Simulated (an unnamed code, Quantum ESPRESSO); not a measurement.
# AlN (P6_3mc): Raman and infrared activity

Aim: Raman and infrared lines of AlN (P6_3mc).

Program: Quantum ESPRESSO 8.0 development, patched. Level of theory: DFT LDA, scalar-relativistic, plane waves, PseudoDojo norm-conserving pseudopotentials. Results are calculated unless marked as measured.

The experiments to compare with:

“Electronic structure and chemical bonding anisotropy investigation of wurtzite AlN” (2011, arxiv:1112.6088) quotes from earlier work for AlN, wurtzite (literature value): lattice constant a (a lattice parameter, reported experimental value) 3.111 Å [Literature experimental value cited in the paper's theory part].

“Structural, Surface and Optical Studies of m- and c-Face AlN Crystals Grown by Physical Vapor Transport Method” (2023, pmc:10004678) reports for AlN, wurtzite, by micro-Raman, 532 nm excitation (m-face PVT-grown bulk crystal, 300 K): Raman mode (E2(low)) about 247.6 cm⁻¹; Raman mode (A1(TO)) about 610.4 cm⁻¹ [m-face sample; 325 nm excitation gives 609.2 cm-1]; Raman mode (E2(high)) about 656.1 cm⁻¹ [stress-sensitive mode; residual stress in the crystal is evaluated from it]; Raman mode (E1(TO)) about 669.1 cm⁻¹.

The database entry behind the starting cell differs from later determinations by our own check (inner coordinate u about 0.002 short), so it need not match the best structure at ambient conditions.

## Step 1: The structure

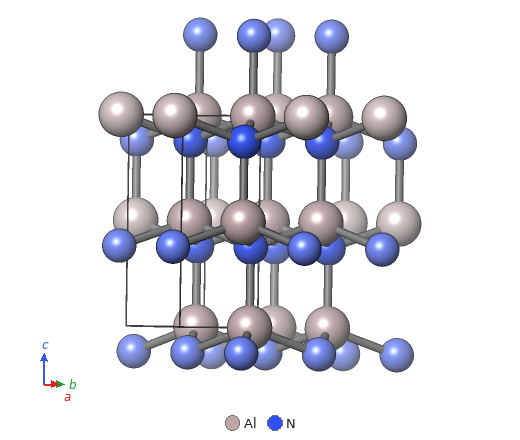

The cell as given, slightly off an axis (aluminium light grey, nitrogen blue). 2×2×1 cells are drawn. Some periodic images of atoms are drawn too.

## Step 2: A first look

A cheap run with smearing and empty bands tells whether the crystal has a gap, which decides between fixed occupations and smearing later on.

probe.in

```
&CONTROL
  calculation = 'scf'
  prefix      = 'x'
  outdir      = './tmp'
  pseudo_dir  = './pseudo'
  tprnfor     = .true.
  tstress     = .true.
  verbosity   = 'high'
/
&SYSTEM
  ibrav       = 0
  nat         = 4
  ntyp        = 2
  ecutwfc     = 72.0
  occupations = 'smearing'
  smearing    = 'gaussian'
  degauss     = 0.01
/
&ELECTRONS
  conv_thr         = 1.0d-07
  mixing_beta      = 0.7
  electron_maxstep = 100
/
ATOMIC_SPECIES
 Al     26.9815  Al.upf
 N      14.0070  N.upf
CELL_PARAMETERS angstrom
     3.113000000    0.000000000    0.000000000
    -1.556500000    2.695937080    0.000000000
     0.000000000    0.000000000    4.981000000
ATOMIC_POSITIONS crystal
 Al     0.333333330   0.666666670   0.000000000
 Al     0.666666670   0.333333330   0.500000000
 N      0.333333330   0.666666670   0.380000000
 N      0.666666670   0.333333330   0.880000000
K_POINTS automatic
 6 6 4 0 0 0
```

Launch:

```sh
$ OMP_NUM_THREADS=1 mpirun -n 8 pw.x -nk 8 -in probe.in > probe.out
```

The program printed:

```text
[banners, grids, parts of the stress and lines that vanish by symmetry left out]
Program PWSCF v.8.0dev
     Message from routine setup:
     using ibrav=0 with symmetry is DISCOURAGED, use correct ibrav instead
[...]
kinetic-energy cutoff     =      72.0000  Ry
     charge density cutoff     =     288.0000  Ry
     scf convergence threshold =      1.0E-07
[...]
Exchange-correlation= SLA-PW-NOGX-NOGC
                           (   1   4   0   0   0   0   0)
[...]
12 Sym. Ops. (no inversion) found ( 6 have fractional translation)
[...]
(     0          1          0      )
                  (     0          0          1      )
[...]
(  0.0000000  1.0000000  0.0000000 )
                  (  0.0000000  0.0000000  1.0000000 )
[...]
(     0         -1          0      )       (  0.0000000 )
[...]
(     0          0          1      )
[...]
( -0.8660254 -0.5000000  0.0000000 )
                  (  0.0000000  0.0000000  1.0000000 )
[...]
number of k points=    21  Gaussian smearing, width (Ry)=  0.0100
[...]
End of self-consistent calculation
[...]
the Fermi energy is     8.3860 ev
!    total energy              =     -51.37249096 Ry
[...]
convergence has been achieved in   9 iterations
[...]
atom    1 type  1   force =     0.00000000    0.00000000   -0.00448437
     atom    2 type  1   force =     0.00000000    0.00000000   -0.00448437
     atom    3 type  2   force =    -0.00000000   -0.00000000    0.00448437
     atom    4 type  2   force =     0.00000000    0.00000000    0.00448437
[...]
Total force =     0.008969     Total SCF correction =     0.000003
[...]
total   stress  (Ry/bohr**3)                   (kbar)     P=      -63.39
[...]
XML data file, charge density, pseudopotentials, collected wavefunctions

   JOB DONE.
```

Wall time 2.2 s (8 MPI ranks of Arm Neoverse V2, shared host); 17 s of CPU time.

This step gave:

| Property | Result |
| --- | --- |
| volume per atom | 10.45 Å³ |
| pressure | -6.339 GPa |
| gap on the k-mesh | 4.255 eV |

A gap of 4.3 eV opens on this mesh, so the crystal is taken as an insulator; the start stands at -6.3 GPa.

## Step 3: Relaxation

The harmonic expansion starts where the forces on the atoms vanish, and stress shifts the frequencies, so cell and atoms are relaxed with tight thresholds.

relax.in

```
&CONTROL
  calculation   = 'vc-relax'
  prefix        = 'x'
  outdir        = './tmp'
  pseudo_dir    = './pseudo'
  tprnfor       = .true.
  tstress       = .true.
  forc_conv_thr = 2.0d-05
  etot_conv_thr = 1.0d-07
  nstep         = 40
/
&SYSTEM
  ibrav       = 0
  nat         = 4
  ntyp        = 2
  ecutwfc     = 72.0
  occupations = 'fixed'
  nbnd        = 10
/
&ELECTRONS
  conv_thr         = 1.0d-11
  mixing_beta      = 0.7
  electron_maxstep = 100
/
&IONS
/
&CELL
  press_conv_thr = 0.2
/
ATOMIC_SPECIES
 Al     26.9815  Al.upf
 N      14.0070  N.upf
CELL_PARAMETERS angstrom
     3.113000000    0.000000000    0.000000000
    -1.556500000    2.695937080    0.000000000
     0.000000000    0.000000000    4.981000000
ATOMIC_POSITIONS crystal
 Al     0.333333330   0.666666670   0.000000000
 Al     0.666666670   0.333333330   0.500000000
 N      0.333333330   0.666666670   0.380000000
 N      0.666666670   0.333333330   0.880000000
K_POINTS automatic
 9 9 4 0 0 0
```

Launch:

```sh
$ OMP_NUM_THREADS=1 mpirun -n 8 pw.x -nk 8 -in relax.in > relax.out
```

The program printed:

```text
[banners, grids, parts of the stress and lines that vanish by symmetry left out]
[banner, memory and clock lines left out]
Program PWSCF v.8.0dev

[...]
kinetic-energy cutoff     =      72.0000  Ry
     charge density cutoff     =     288.0000  Ry
     scf convergence threshold =      1.0E-11
[...]
energy convergence thresh.=      1.0E-07
     force convergence thresh. =      2.0E-05
     press convergence thresh. =      2.0E-01
     Exchange-correlation= SLA-PW-NOGX-NOGC
                           (   1   4   0   0   0   0   0)
[...]
12 Sym. Ops. (no inversion) found ( 6 have fractional translation)
[...]
number of k points=    36
[...]
End of self-consistent calculation
[...]
highest occupied, lowest unoccupied level (ev):     6.7930   11.0484
!    total energy              =     -51.37259442 Ry
[...]
convergence has been achieved in  16 iterations
[...]
atom    1 type  1   force =     0.00000000    0.00000000   -0.00444012
     atom    2 type  1   force =     0.00000000   -0.00000000   -0.00444012
     atom    3 type  2   force =    -0.00000000   -0.00000000    0.00444012
     atom    4 type  2   force =     0.00000000    0.00000000    0.00444012
     Total force =     0.008880     Total SCF correction =     0.000000
[...]
total   stress  (Ry/bohr**3)                   (kbar)     P=      -63.09
[...]
number of bfgs steps    =   0
[...]
CELL_PARAMETERS (angstrom)
[...]
ATOMIC_POSITIONS (crystal)
Al               0.3333333300        0.6666666700       -0.0004717147
Al               0.6666666700        0.3333333300        0.4995282853
N                0.3333333300        0.6666666700        0.3804717147
N                0.6666666700        0.3333333300        0.8804717147
[...]
New effective cutoffs (rho, wfc):  294.80   73.70
[...]
End of self-consistent calculation
[...]
highest occupied, lowest unoccupied level (ev):     7.1413   11.6805
!    total energy              =     -51.37456134 Ry
[...]
convergence has been achieved in  10 iterations
[...]
atom    1 type  1   force =     0.00000000    0.00000000   -0.00132867
     atom    2 type  1   force =     0.00000000    0.00000000   -0.00132867
     atom    3 type  2   force =     0.00000000   -0.00000000    0.00132867
     atom    4 type  2   force =    -0.00000000    0.00000000    0.00132867
     Total force =     0.002657     Total SCF correction =     0.000000
[...]
total   stress  (Ry/bohr**3)                   (kbar)     P=        2.96
[...]
number of bfgs steps    =   1
[...]
CELL_PARAMETERS (angstrom)
[...]
ATOMIC_POSITIONS (crystal)
[...]
New effective cutoffs (rho, wfc):  294.39   73.60
[...]
End of self-consistent calculation
[...]
highest occupied, lowest unoccupied level (ev):     7.1338   11.6548
!    total energy              =     -51.37457423 Ry
[...]
convergence has been achieved in   7 iterations
[...]
atom    1 type  1   force =     0.00000000    0.00000000   -0.00096266
     atom    2 type  1   force =     0.00000000    0.00000000   -0.00096266
     atom    3 type  2   force =    -0.00000000    0.00000000    0.00096266
     atom    4 type  2   force =     0.00000000    0.00000000    0.00096266
     Total force =     0.001925     Total SCF correction =     0.000000
[...]
total   stress  (Ry/bohr**3)                   (kbar)     P=       -0.06
[...]
total   stress  (Ry/bohr**3)                   (kbar)     P=       -1.16
[...]
number of bfgs steps    =   3
[...]
CELL_PARAMETERS (angstrom)
[...]
ATOMIC_POSITIONS (crystal)
[...]
New effective cutoffs (rho, wfc):  293.99   73.51
[...]
End of self-consistent calculation
[...]
highest occupied, lowest unoccupied level (ev):     7.1518   11.6558
!    total energy              =     -51.37458512 Ry
[...]
convergence has been achieved in   7 iterations
[...]
Total force =     0.000058     Total SCF correction =     0.000000
[...]
total   stress  (Ry/bohr**3)                   (kbar)     P=       -0.52
[...]
number of bfgs steps    =   4
[...]
CELL_PARAMETERS (angstrom)
[...]
ATOMIC_POSITIONS (crystal)
[...]
New effective cutoffs (rho, wfc):  294.01   73.52
[...]
End of self-consistent calculation
[...]
highest occupied, lowest unoccupied level (ev):     7.1550   11.6602
!    total energy              =     -51.37458525 Ry
[...]
convergence has been achieved in   6 iterations
[...]
Total force =     0.000013     Total SCF correction =     0.000000
[...]
total   stress  (Ry/bohr**3)                   (kbar)     P=       -0.08
[...]
number of bfgs steps    =   5
[...]
small trust_radius: resetting bfgs history
[...]
CELL_PARAMETERS (angstrom)
[...]
ATOMIC_POSITIONS (crystal)
[...]
New effective cutoffs (rho, wfc):  294.02   73.52
[...]
End of self-consistent calculation
[...]
highest occupied, lowest unoccupied level (ev):     7.1554   11.6610
!    total energy              =     -51.37458526 Ry
[...]
convergence has been achieved in   7 iterations
[...]
atom    1 type  1   force =     0.00000000    0.00000000    0.00000355
     atom    2 type  1   force =     0.00000000    0.00000000    0.00000355
     atom    3 type  2   force =    -0.00000000   -0.00000000   -0.00000355
     atom    4 type  2   force =    -0.00000000   -0.00000000   -0.00000355
     Total force =     0.000007     Total SCF correction =     0.000000
[...]
total   stress  (Ry/bohr**3)                   (kbar)     P=        0.01
[...]
bfgs converged in   7 scf cycles and   6 bfgs steps
[...]
End of BFGS Geometry Optimization
     Final enthalpy           =     -51.3745852570 Ry
     File ./tmp/x.bfgs deleted, as requested
[...]
CELL_PARAMETERS (angstrom)
[...]
ATOMIC_POSITIONS (crystal)
[...]
N                0.3333333300        0.6666666700        0.3809953768
N                0.6666666700        0.3333333300        0.8809953768
[...]
Final scf calculation at the relaxed structure.
[...]
kinetic-energy cutoff     =      72.0000  Ry
     charge density cutoff     =     288.0000  Ry
     scf convergence threshold =      1.0E-13
[...]
press convergence thresh. =      2.0E-01
     Exchange-correlation= SLA-PW-NOGX-NOGC
                           (   1   4   0   0   0   0   0)
[...]
12 Sym. Ops. (no inversion) found ( 6 have fractional translation)
[...]
number of k points=    36
[...]
End of self-consistent calculation
[...]
highest occupied, lowest unoccupied level (ev):     7.1552   11.6608
!    total energy              =     -51.37433930 Ry
[...]
convergence has been achieved in  17 iterations
[...]
atom    1 type  1   force =    -0.00000000   -0.00000000    0.00000032
     atom    2 type  1   force =     0.00000000    0.00000000    0.00000032
     atom    3 type  2   force =     0.00000000    0.00000000   -0.00000032
     atom    4 type  2   force =     0.00000000   -0.00000000   -0.00000032
     Total force =     0.000001     Total SCF correction =     0.000000
[...]
total   stress  (Ry/bohr**3)                   (kbar)     P=       -1.34
[...]
XML data file, charge density, pseudopotentials, collected wavefunctions
```

It took 17 s on 8 MPI ranks.

Step by step:

| step | energy less that of the first step (eV) | largest force (eV/Å) | pressure (GPa) | volume (Å³) |
| --- | --- | --- | --- | --- |
| 1 | 0.0000 | 0.1142 | -6.31 | 41.80 |
| 2 | -0.0268 | 0.0342 | 0.30 | 40.47 |
| 3 | -0.0269 | 0.0248 | -0.01 | 40.53 |
| 4 | -0.0271 | 0.0091 | -0.12 | 40.54 |
| 5 | -0.0271 | 0.0007 | -0.05 | 40.53 |
| 6 | -0.0271 | 0.0002 | -0.01 | 40.52 |
| 7 | -0.0271 | 0.0001 | 0.00 | 40.52 |
| 8 | -0.0237 | 0.0000 | -0.13 | 40.52 |

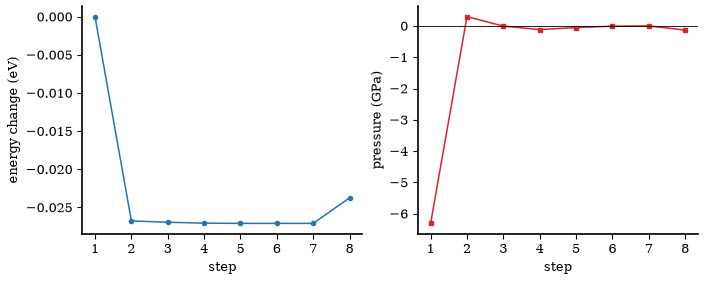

Energy and pressure along the relaxation.

| conventional cell, symmetrised | before | after | change |
| --- | --- | --- | --- |
| a (Å) | 3.113 | 3.081 | -1.0 % |
| b (Å) | 3.113 | 3.081 | -1.0 % |
| c (Å) | 4.981 | 4.930 | -1.0 % |
| volume (Å³/atom) | 10.45 | 10.13 | -3.1 % |

The last row of the table of steps is pw.x's closing run on a basis chosen anew for the final cell, so its energy can jump.

Read from the output:

- volume per atom: 10.13 Å³
- pressure: -0.1333 GPa
- gap on the k-mesh: 4.506 eV

The volume changes by -3.1 % from the cell with which this run began.

## Step 4: Ground state

Perturbation theory inherits every error of the wavefunctions, so the threshold is set near the limit of the arithmetic. With a gap, occupations are fixed, which also allows the response to an electric field.

scf.in

```
&CONTROL
  calculation = 'scf'
  prefix      = 'x'
  outdir      = './tmp'
  pseudo_dir  = './pseudo'
  tprnfor     = .true.
  tstress     = .true.
/
&SYSTEM
  ibrav       = 0
  nat         = 4
  ntyp        = 2
  ecutwfc     = 72.0
  occupations = 'fixed'
  nbnd        = 10
/
&ELECTRONS
  conv_thr         = 1.0d-12
  mixing_beta      = 0.7
  electron_maxstep = 100
/
ATOMIC_SPECIES
 Al     26.9815  Al.upf
 N      14.0070  N.upf
CELL_PARAMETERS angstrom
     3.080557190    0.000000000    0.000000000
    -1.540278595    2.667840784    0.000000000
     0.000000000    0.000000000    4.930336414
ATOMIC_POSITIONS crystal
 Al     0.333333333   0.666666667  -0.000995377
 Al     0.666666667   0.333333333   0.499004623
 N      0.333333333   0.666666667   0.380995377
 N      0.666666667   0.333333333   0.880995377
K_POINTS automatic
 9 9 4 0 0 0
```

Launch:

```sh
$ OMP_NUM_THREADS=1 mpirun -n 8 pw.x -nk 8 -in scf.in > scf.out
```

The program printed:

```text
[banners, grids, parts of the stress and lines that vanish by symmetry left out]
[banner, memory and clock lines left out]
Program PWSCF v.8.0dev

[...]
kinetic-energy cutoff     =      72.0000  Ry
     charge density cutoff     =     288.0000  Ry
     scf convergence threshold =      1.0E-12
[...]
Exchange-correlation= SLA-PW-NOGX-NOGC
                           (   1   4   0   0   0   0   0)
[...]
12 Sym. Ops. (no inversion) found ( 6 have fractional translation)
[...]
number of k points=    36
[...]
End of self-consistent calculation
[...]
highest occupied, lowest unoccupied level (ev):     7.1552   11.6608
!    total energy              =     -51.37433931 Ry
[...]
convergence has been achieved in  20 iterations
[...]
atom    1 type  1   force =     0.00000000    0.00000000    0.00000031
     atom    2 type  1   force =    -0.00000000   -0.00000000    0.00000031
     atom    3 type  2   force =     0.00000000   -0.00000000   -0.00000031
     atom    4 type  2   force =     0.00000000    0.00000000   -0.00000031
     Total force =     0.000001     Total SCF correction =     0.000000
[...]
total   stress  (Ry/bohr**3)                   (kbar)     P=       -1.34
[...]
XML data file, charge density, pseudopotentials, collected wavefunctions
```

The job ended after 4.5 s (8 MPI ranks; 35 s of CPU time).

The cell stands at -0.13 GPa, close enough for phonons.

(Part 1 of 4 ends here.)

[Host names and launcher messages were left out of these logs when they were recorded.]

[Logs are printed without paths, hosts, clocks, repeated set-up lines and the standing remarks that a program may print on its own settings, such as how far it seeks lower states.]

[Hosts, paths, dates, database ids (printed as entryN), source tags and the programs' standing remarks are cut or masked in the printed files.]
